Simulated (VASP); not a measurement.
**EuMg2Bi2 with PBEsol + U: from relaxation to properties**

How well does PBEsol + U reproduce what experiment finds for EuMg2Bi2? The cell is relaxed first, and properties follow on it. The steps: first try, full relaxation (PBEsol + U), single point with fields (PBEsol + U), bands along the symmetry lines (PBEsol + U), density of states (PBEsol + U), zone-centre phonons (PBEsol + U) and independent-particle dielectric function (PBEsol + U). The start is a cell from a database of measured crystal structures.

Calculated with VASP 6.6.1; PBEsol, DFT+U (Eu f 7 eV), spin-polarised from a ferromagnetic start (one magnetic atom a cell); plane waves and PAW (Eu, Mg, Bi_d), in the first sound run; inputs show where later runs differ.

**What experiment says.**

“Zero-field magnetic ground state of EuMg2Bi2” (2020, arxiv:2009.06880) quotes from earlier work for EuMg2Bi2, trigonal CaAl2Si2-type (self-flux grown single crystal): lattice constant a (a, hexagonal cell) 4.7724 ± 0.0003 Å [quoted from earlier work; measurement temperature not stated]; lattice constant c (c, hexagonal cell) 7.8483 ± 0.0005 Å [quoted from earlier work; measurement temperature not stated].

This is a report of a sequence of runs, with most program output left out.

### Step 1. The structure

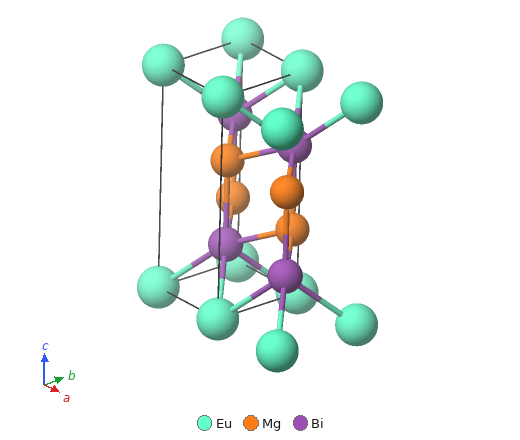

The cell as given, slightly off an axis (europium green, magnesium orange, bismuth purple). 2×1×1 cells are drawn. Bonds to atoms that aren't drawn are left out. Some periodic images of atoms are drawn too.

As a file:

```
Eu Mg Bi
1.0
     4.77160    0.00000    0.00000
    -2.38580    4.13233    0.00000
     0.00000    0.00000    7.83650
Eu Mg Bi
1 2 2
Direct
  0.00000 0.00000 0.00000
  0.66667 0.33333 0.62760
  0.33333 0.66667 0.37240
  0.66667 0.33333 0.24992
  0.33333 0.66667 0.75008
```

### Step 2. First try

This run is made with a changed input; what comes of it follows.

Contents of INCAR:

```
SYSTEM = EuMg2Bi2
PREC = Accurate
ENCUT = 450
EDIFF = 1E-06
NELM = 74
ISMEAR = 1
SIGMA = 0.2
LREAL = .FALSE.
ALGO = Normal
GGA = QQ
NBANDS = 34
ISPIN = 2
MAGMOM = 7 0 0 0 0
LDAU = .TRUE.
LDAUTYPE = 2
LDAUL = 3 -1 -1
LDAUU = 7 0 0
LDAUJ = 0 0 0
LDAUPRINT = 1
LASPH = .TRUE.
LMAXMIX = 6
AMIX = 0.2
BMIX = 1E-04
AMIX_MAG = 0.8
BMIX_MAG = 1E-04
LORBIT = 11
LWAVE = .FALSE.
LCHARG = .FALSE.
KPAR = 4
IBRION = 2
NSW = 30
ISIF = 3
EDIFFG = -0.01
```

Contents of POSCAR:

```
EuMg2Bi2
1.0
    4.7716000000      0.0000000000      0.0000000000
   -2.3858000000      4.1323268167      0.0000000000
    0.0000000000      0.0000000000      7.8365000000
Eu Mg Bi
1 2 2
Direct
    0.0000000000      0.0000000000      0.0000000000
    0.6666666667      0.3333333333      0.6276000000
    0.3333333333      0.6666666667      0.3724000000
    0.6666666667      0.3333333333      0.2499200000
    0.3333333333      0.6666666667      0.7500800000
```

Contents of KPOINTS:

```
Automatic mesh
0
Gamma
6 6 3
0 0 0
```

The projector-augmented-wave data sets are Eu, Mg and Bi_d (PBE family, release 64).

Run with:

```
$ mpirun -np 4 vasp_std
```

Wall time 4.4 s (4 MPI ranks of Intel Xeon Platinum 8488C (Sapphire Rapids), shared host).

VASP stopped before it finished a first electronic cycle.

VASP's message: “Error: One of the selected functionals does not exist.”. No number of this run is used.

The fault in the input: unknown functional word (GGA = "QQ"). Use a GGA word that VASP lists.

### Step 3. Full relaxation (PBEsol + U)

Properties are meant for the cell that this level of theory prefers, so cell and atoms are relaxed first (ISIF = 3) until forces and stress are small; EDIFFG sets the threshold.

Edit INCAR of step 2 so:

```diff
@@ -4,3 +4,3 @@
 EDIFF = 1E-06
-NELM = 74
+NELM = 150
 ISMEAR = 1
@@ -9,3 +9,3 @@
 ALGO = Normal
-GGA = QQ
+GGA = PS
 NBANDS = 34
@@ -30,3 +30,3 @@
 IBRION = 2
-NSW = 30
+NSW = 60
 ISIF = 3
```

POSCAR is that of step 2.

KPOINTS is that of step 2.

Run with:

```
$ mpirun -np 4 vasp_std
```

Elapsed: 4.4 min, on 4 MPI ranks; peak memory 1.7 GiB; 17 min of CPU time.

The cell holds one magnetic atom, so no antiferromagnetic order fits into it. Experiment finds antiferromagnetic order in this phase (below 6.7 K, arxiv:1912.08645), so this ferromagnetic run describes another state. The gap is read on the k-mesh alone, so it is an upper bound where the band edges lie off the mesh. The gap is under twice the smearing width, so the edge states are partly filled and the run can't tell a small gap from a semimetal. The PAW data sets were made with PBE, which is usual practice but a small mismatch for other functionals. Methfessel-Paxton smearing is not meant for a cell with a gap. The run keeps the 12 symmetry operations of its start, so it cannot find a distortion of lower symmetry.

Step by step:

```
step  energy less that of the first step (eV)  largest force (eV/Å)  pressure (GPa)  volume (Å³)
   1                                   0.0000                0.1017            0.00       154.52
   2                                  -0.0011                0.0797           -0.02       154.51
   3                                  -0.0026                0.0142           -0.06       154.48
   4                                  -0.0027                0.0037           -0.09       154.47
   5                                  -0.0027                0.0059            0.09       153.80
   6                                  -0.0028                0.0048           -0.01       154.11
```

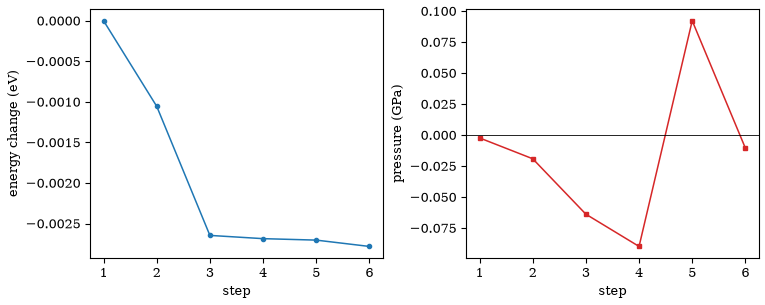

Energy and pressure along the relaxation.

```
conventional cell, symmetrised  before  after  change
                         a (Å)   4.772  4.780  +0.2 %
                         b (Å)   4.772  4.780  +0.2 %
                         c (Å)   7.837  7.787  -0.6 %
              volume (Å³/atom)   30.90  30.82  -0.3 %
```

The atoms that moved most (Å, as changes of fractional coordinates times the final cell):

```
atom     dx     dy      dz  length
 Bi5  0.000  0.000   0.023   0.023
 Bi4  0.000  0.000  -0.023   0.023
```

Final coordinates:

```xyz
5
Lattice="4.7803 0.0000 0.0000 -2.3901 4.1398 0.0000 0.0000 0.0000 7.7874" Properties=species:S:1:pos:R:3 pbc="T T T"
Eu    0.0000    0.0000    0.0000
Mg    2.3901    1.3799    4.8867
Mg    0.0000    2.7599    2.9007
Bi    2.3901    1.3799    1.9228
Bi    0.0000    2.7599    5.8646
```

Numbers from this step:

- electrons: 51
- bands: 34
- irreducible k-points: 17
- symmetry operations: 12
- free energy (TOTEN): -25.94 eV
- energy at zero smearing: -25.94 eV
- Fermi energy: 4.246 eV
- pressure: -0.01052 GPa
- moment of the cell, from the last line of the log: 7.000 μB
- metallic: no
- valence top at k: 0, 0, 0
- conduction bottom at k: 0, 0, 0
- least direct gap at k: 0, 0, 0
- SCF cycles over all ionic steps: 63
- gap on the k-mesh: 0.2892 eV
- least direct gap on the k-mesh: 0.2892 eV

Spin moment in the PAW sphere by atom:

```
atom  spin moment in the PAW sphere (μB)
 Eu1                                6.77
 Mg2                                0.00
 Mg3                                0.00
 Bi4                               -0.02
 Bi5                               -0.02
```

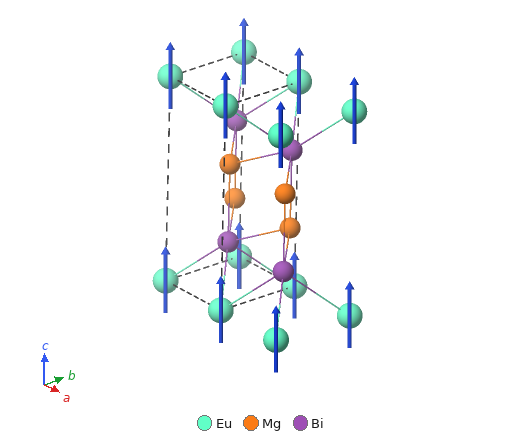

Spin moment in the PAW sphere as arrows, the longest 6.77 μB. Up and down stand for the sign. Arrows give size and sign along the axis of quantisation, drawn up and down the page. Bonds to atoms that aren't drawn are left out. 2×1×1 cells are drawn. Some periodic images of atoms are drawn too.

It ends with a largest force of 0.005 eV/Å and a pressure of -0.01 GPa. The volume lies -0.3 % from that of the database's start, which holds the thermal and zero-point expansion of its experiment.

### Step 4. Single point with fields (PBEsol + U)

The relaxed cell gets a fresh self-consistent run, on a basis set for its own volume, to fix the density and to check the remaining stress.

Edit INCAR of step 3 so:

```diff
@@ -27,7 +27,5 @@
 LWAVE = .FALSE.
-LCHARG = .FALSE.
-KPAR = 4
-IBRION = 2
-NSW = 60
-ISIF = 3
-EDIFFG = -0.01
+LCHARG = .TRUE.
+ISIF = 2
+LELF = .TRUE.
+LVHAR = .TRUE.
```

Contents of POSCAR:

```
EuMg2Bi2
1.0
    4.7802549891      0.0000000000      0.0000000000
   -2.3901274945      4.1398222571      0.0000000000
    0.0000000000      0.0000000000      7.7873736937
Eu Mg Bi
1 2 2
Direct
    0.0000000000      0.0000000000      0.0000000000
    0.6666666667      0.3333333333      0.6275105146
    0.3333333333      0.6666666667      0.3724894854
    0.6666666667      0.3333333333      0.2469147145
    0.3333333333      0.6666666667      0.7530852855
```

KPOINTS is that of step 3.

Run with:

```
$ mpirun -np 4 vasp_std
```

Wall time 65 s (4 MPI ranks); peak memory 0.88 GiB; 4.3 min of CPU time.

With spin, VASP writes an ELF for each channel.

Numbers from this step:

```yaml
scf_cycles: 19
bands: 36
pressure: -0.01182 GPa
gap_on_the_k_mesh: 0.2889 eV
least_direct_gap_on_the_k_mesh: 0.2889 eV
```

Valence electrons inside each PAW sphere by angular momentum. Sphere charges, by row:

```
atom  s (e)  p (e)  d (e)  f (e)  tot (e)
 Eu1  2.029   5.74  0.242  6.846    14.86
 Mg2   0.18  0.126  0.019      0    0.324
 Mg3   0.18  0.126  0.019      0    0.324
 Bi4  1.425  1.741  9.876      0    13.04
 Bi5  1.425  1.741  9.876      0    13.04
```

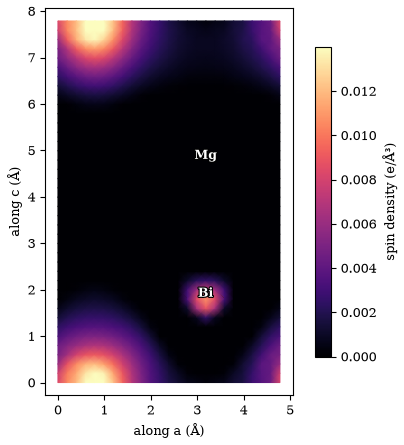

Spin density in the ac plane at fractional y = 0.333, with atoms of Mg and Bi within 0.2 Å of it.

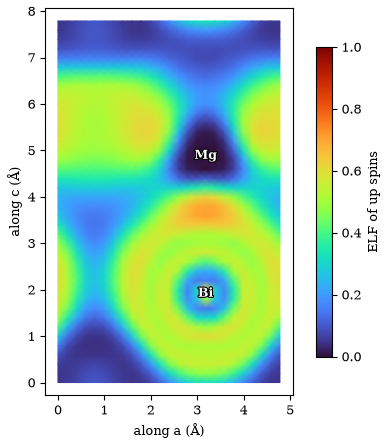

ELF of up spins in the ac plane at fractional y = 0.333, with atoms of Mg and Bi within 0.2 Å of it. It is the smooth field of the valence electrons, not physical close to the nuclei.

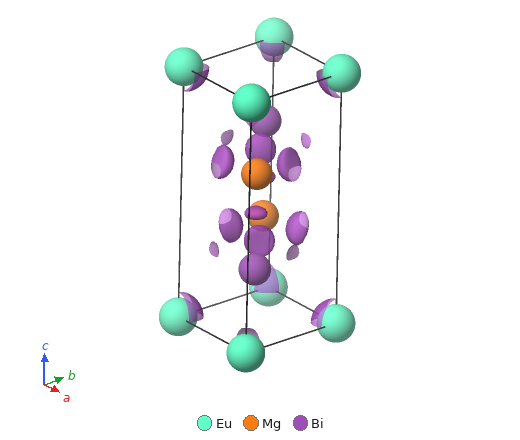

Surface of ELF of up spins = 0.68.

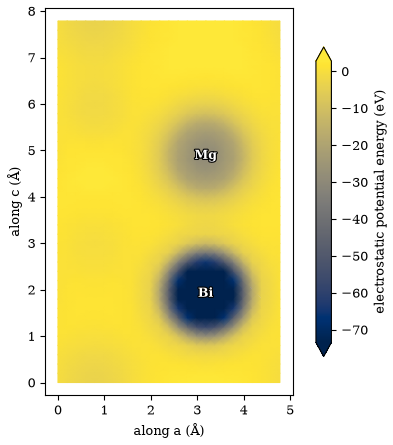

Electrostatic potential energy in the ac plane at fractional y = 0.333, with atoms of Mg and Bi within 0.2 Å of it. With pseudopotentials it is smooth inside the atoms' cores, unlike the true potential.

In this run the pressure is -0.01 GPa, small enough to go on.

### Step 5. Bands along the symmetry lines (PBEsol + U)

This step: PBEsol, DFT+U (Eu f 7 eV), spin-polarised from a ferromagnetic start; plane waves and PAW (Eu, Mg, Bi_d) (VASP 6.6.1).

The mesh alone shows little of the dispersion and can miss band extrema, so KPOINTS_OPT adds a path through the symmetry points after the self-consistent cycle.

Edit INCAR of step 4 so:

```diff
@@ -10,5 +10,5 @@
 GGA = PS
-NBANDS = 34
+NBANDS = 43
 ISPIN = 2
-MAGMOM = 7 0 0 0 0
+MAGMOM = 6.768 -0.004 -0.004 -0.022 -0.022
 LDAU = .TRUE.
@@ -27,5 +27,3 @@
 LWAVE = .FALSE.
-LCHARG = .TRUE.
-ISIF = 2
-LELF = .TRUE.
-LVHAR = .TRUE.
+LCHARG = .FALSE.
+KPAR = 4
```

POSCAR is that of step 4.

KPOINTS is that of step 4.

Contents of KPOINTS_OPT:

```
Line mode
16
Line-mode
Reciprocal
  0.00000000   0.00000000   0.00000000 GAMMA
  0.50000000   0.00000000   0.00000000 M

  0.50000000   0.00000000   0.00000000 M
  0.33333333   0.33333333   0.00000000 K

  0.33333333   0.33333333   0.00000000 K
  0.00000000   0.00000000   0.00000000 GAMMA

  0.00000000   0.00000000   0.00000000 GAMMA
  0.00000000   0.00000000   0.50000000 A

  0.00000000   0.00000000   0.50000000 A
  0.50000000   0.00000000   0.50000000 L

  0.50000000   0.00000000   0.50000000 L
  0.33333333   0.33333333   0.50000000 H

  0.33333333   0.33333333   0.50000000 H
  0.00000000   0.00000000   0.50000000 A

  0.50000000   0.00000000   0.50000000 L
  0.50000000   0.00000000   0.00000000 M

  0.33333333   0.33333333   0.00000000 K
  0.33333333   0.33333333   0.50000000 H
```

Run with:

```
$ mpirun -np 4 vasp_std
```

The job ended after 9.5 min (4 MPI ranks; peak memory 2 GiB; 38 min of CPU time).

Spin-orbit coupling is off here; with elements this heavy it splits and shifts levels by tenths of an eV or more.

Numbers from this step:

```yaml
scf_cycles: 17
bands: 43
pressure: 0.01782 GPa
least_gap_on_mesh_and_path: 0.2888 eV
least_direct_gap_on_mesh_and_path: 0.2889 eV
```

Spin up. Electronic bands along the path, in eV, zero at the valence-band top; v1 is the highest filled band, c1 the lowest empty one:

```
    point     v4     v3     v2     v1    c1    c2    c3    c4
        Γ  -1.47  -0.07  -0.07   0.00  0.29  0.82  1.76  2.06
        M  -1.82  -1.77  -1.49  -1.45  0.39  2.17  2.25  3.47
        K  -1.82  -1.79  -1.79  -1.73  1.57  2.62  2.62  2.98
        Γ  -1.47  -0.07  -0.07   0.00  0.29  0.82  1.76  2.06
        A  -1.19  -1.19  -0.58  -0.58  0.75  1.59  1.89  1.89
        L  -1.83  -1.81  -0.96  -0.95  0.71  1.15  1.51  2.26
        H  -1.81  -1.81  -1.44  -1.44  1.51  1.51  2.69  3.10
        A  -1.19  -1.19  -0.58  -0.58  0.75  1.59  1.89  1.89
jump to L  -1.83  -1.81  -0.96  -0.95  0.71  1.15  1.51  2.26
        M  -1.82  -1.77  -1.49  -1.45  0.39  2.17  2.25  3.47
jump to K  -1.82  -1.79  -1.79  -1.73  1.57  2.62  2.62  2.98
        H  -1.81  -1.81  -1.44  -1.44  1.51  1.51  2.69  3.10
```

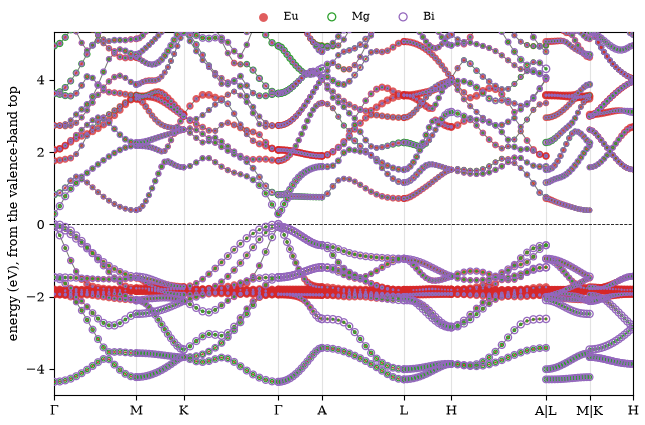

Electronic bands along the path; dots are coloured as in the legend, and their area grows with the weight.

Spin down. Electronic bands along the path, in eV, zero at the valence-band top; v1 is the highest filled band, c1 the lowest empty one:

```
    point     v4     v3     v2     v1    c1    c2    c3    c4
        Γ  -1.38  -0.22  -0.22  -0.16  0.41  0.81  2.20  2.56
        M  -2.37  -2.00  -1.75  -1.35  0.59  2.35  2.43  3.89
        K  -3.38  -2.00  -2.00  -1.77  1.75  2.99  2.99  3.41
        Γ  -1.38  -0.22  -0.22  -0.16  0.41  0.81  2.20  2.56
        A  -1.07  -1.07  -0.75  -0.75  0.86  1.64  2.32  2.32
        L  -2.03  -1.97  -1.04  -1.03  1.03  1.13  1.73  2.34
        H  -2.80  -2.69  -1.47  -1.47  1.73  1.73  3.12  3.26
        A  -1.07  -1.07  -0.75  -0.75  0.86  1.64  2.32  2.32
jump to L  -2.03  -1.97  -1.04  -1.03  1.03  1.13  1.73  2.34
        M  -2.37  -2.00  -1.75  -1.35  0.59  2.35  2.43  3.89
jump to K  -3.38  -2.00  -2.00  -1.77  1.75  2.99  2.99  3.41
        H  -2.80  -2.69  -1.47  -1.47  1.73  1.73  3.12  3.26
```

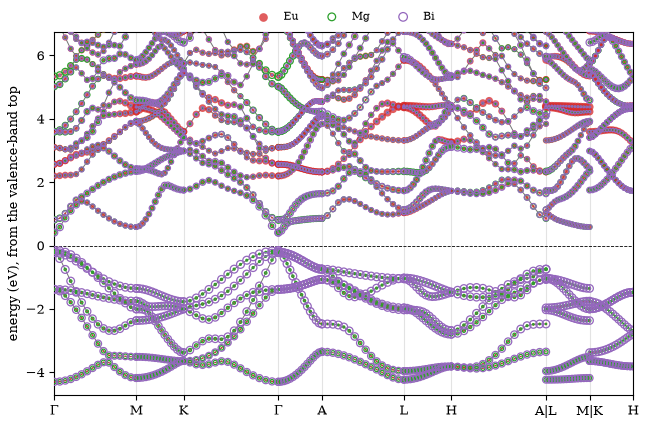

Electronic bands along the path; dots are coloured as in the legend, and their area grows with the weight.

The path finds the gap of the mesh within 0.02 eV, so the mesh comes close to both band edges.

### Step 6. Density of states (PBEsol + U)

Here the states are counted by energy and projected on the atoms. The mesh is finer than in the run before.

Edit INCAR of step 5 so:

```diff
@@ -5,3 +5,3 @@
 NELM = 150
-ISMEAR = 1
+ISMEAR = -5
 SIGMA = 0.2
@@ -29 +29,2 @@
 KPAR = 4
+NEDOS = 2001
```

POSCAR is that of step 5.

Contents of KPOINTS:

```
Automatic mesh
0
Gamma
8 8 5
0 0 0
```

Run with:

```
$ mpirun -np 4 vasp_std
```

Elapsed: 3 min, on 4 MPI ranks; peak memory 2.2 GiB; 12 min of CPU time.

Flat bands give spikes narrower than the energy grid here, so the curve is not tabled.

Numbers from this step:

| Item | Value |
| --- | --- |
| SCF cycles | 18 |
| irreducible k-points | 40 |
| free energy (TOTEN) | -25.96 eV |
| Fermi energy | 4.074 eV |
| pressure | -0.01934 GPa |
| moment of the cell, from the last line of the log | 7 μB |
| gap on the k-mesh | 0.2905 eV |
| least direct gap on the k-mesh | 0.2905 eV |

The gap on this mesh is 0.29 eV.

### Step 7. Zone-centre phonons (PBEsol + U)

Zone-centre modes test whether the atoms sit at a minimum within this cell. IBRION = 6 takes the force constants from differences of forces between displaced cells, so the forces must be tight.

Edit INCAR of step 6 so:

```diff
@@ -3,5 +3,5 @@
 ENCUT = 450
-EDIFF = 1E-06
+EDIFF = 1E-08
 NELM = 150
-ISMEAR = -5
+ISMEAR = 1
 SIGMA = 0.2
@@ -10,3 +10,3 @@
 GGA = PS
-NBANDS = 43
+NBANDS = 34
 ISPIN = 2
@@ -29,2 +29,6 @@
 KPAR = 4
-NEDOS = 2001
+IBRION = 6
+NFREE = 2
+POTIM = 0.015
+ISIF = 2
+NSW = 1
```

POSCAR is that of step 6.

Contents of KPOINTS:

```
Automatic mesh
0
Gamma
7 7 4
0 0 0
```

Run with:

```
$ mpirun -np 4 vasp_std
```

Wall time 25 min (4 MPI ranks); peak memory 4.5 GiB.

The last energy, forces, stress and levels in OUTCAR belong to the last displaced cell, not to the cell of POSCAR. DFT+U on an f shell has many metastable occupations, and no search among them was made.

Numbers from this step:

```yaml
bands: 34
irreducible_k_points: 28
pressure_of_the_cell: 0.001193 GPa
largest_force_of_the_cell: 0.007082 eV/Å
```

Transverse limit, no LO-TO splitting. The modes at Γ (shares of kinetic energy by element, %):

```
mode  frequency (cm⁻¹)  symmetry  Eu %  Mg %  Bi %
   1              -0.5  acoustic    24     8    68
   2              -0.5  acoustic    24     8    68
   3              -0.3  acoustic    24     8    68
   4              55.3        Eg     0     7    93
   5              55.3        Eg     0     7    93
   6              78.3        Eu    76     3    21
   7              78.3        Eu    76     3    21
   8              84.2       A1g     0     1    99
   9              90.4       A2u    73     0    27
  10             196.6        Eu     0    89    11
  11             196.6        Eu     0    89    11
  12             202.8       A1g     0    99     1
  13             215.1        Eg     0    93     7
  14             215.1        Eg     0    93     7
  15             220.8       A2u     3    92     5
```

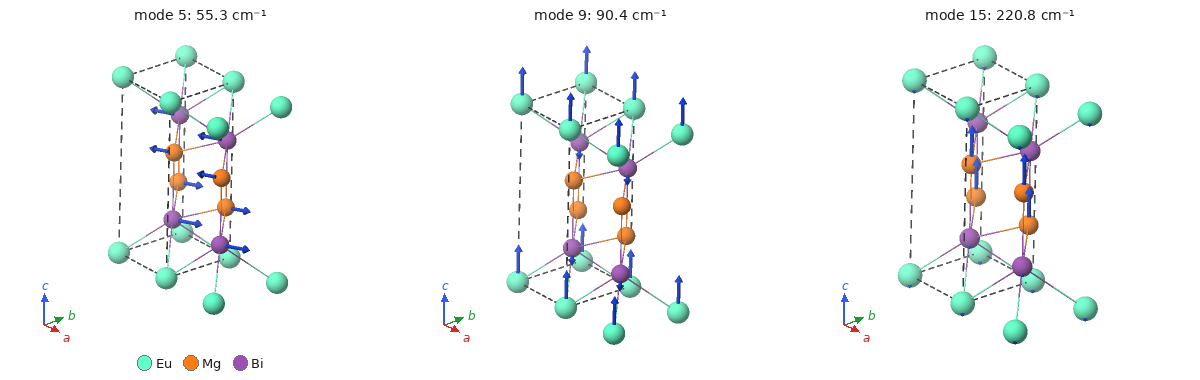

Displacement patterns of modes 5, 9 and 15 at Γ; arrows are exaggerated. Bonds to atoms that aren't drawn are left out. 2×1×1 cells are drawn. Some periodic images of atoms are drawn too.

The three acoustic modes lie within 0.5 cm⁻¹ of zero, and all others are real. By the characters of their eigenvectors the optical modes sort into (cm⁻¹) Raman active: Eg 55, A1g 84, A1g 203, Eg 215; infrared active: Eu 78, A2u 90, Eu 197, A2u 221. With a centre of inversion no mode is active in both.

[end of part 1 of 2]

[Lines on the potential files, build, host, timing and source positions are cut from VASP's logs without a mark.]

[Logs are printed without paths, hosts, clocks, repeated set-up lines and the standing remarks that a program may print on its own settings, such as how far it seeks lower states.]

[Hosts, paths, dates, database ids (printed as entryN), source tags and the programs' standing remarks are cut or masked in the printed files.]

[A measured line is paired with the nearest computed mode of its activity, which favours agreement.]

[In band tables of VASP the shares of atoms and orbitals are scaled to a sum of 1 inside the atoms' spheres.]
